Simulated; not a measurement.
# Exchange in TlNiF₃, computed in two ways

TlNiF₃, cubic, space group Pm3̄m (No. 221), with a = 4.087 Å. Both sets of couplings belong to the same antiferromagnetic state, computed with LDA+U (a plane-wave cutoff of 420 eV and 4 × 8 × 8 k-points for the magnetic cell of 10 atoms), with U = 6 eV on Ni d. One comes from small turns of the moments, whose directions were held while everything else could respond; the other from the magnetic force theorem: the moments turn rigidly by small angles and nothing else responds. Energies follow E = −Σ J(ij) e(i)·e(j) with each pair counted twice, so J > 0 favours parallel moments.

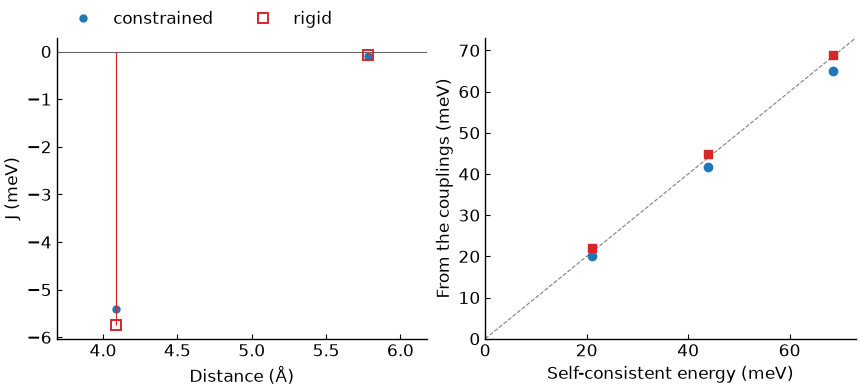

At 4.09 Å, where coupling is strongest, J is −5.41 meV with constrained and −5.74 meV with rigid moments. The second plot sets the energies of three other collinear orders, as the couplings predict them, against self-consistent runs (all per magnetic atom and from this state). The constrained set is off by 3.70 meV at most, the rigid one by 1.00 meV, and the rigid set is closer for every order, which can also be errors that cancel. Rigid moments are the cheaper approximation; they can miss the size of a coupling and at times its sign. In experiment too, the crystal is an antiferromagnet. The cell is a computed one from the Materials Project, not a measured one.

Run times and hardware (LDA+U, spin-polarised, TlNiF3, cutoff 420 eV), all on 4 threads of Arm Neoverse V1, shared host:

| run | atoms | k-mesh | runs | wall time |
| --- | --- | --- | --- | --- |
| SCF | 5 | 8×8×8 | 1 | 11 s |
| SCF | 10 | 8×8×4 | 1 | 12 s |
| SCF | 10 | 8×4×8 | 1 | 12 s |
| SCF, exchange couplings and bands, from a saved state | 10 | 4×8×8 | 2 | 40 s to 4.3 min each |

Each time is that of one step. Some steps read the files of earlier runs, which need not all be listed here.
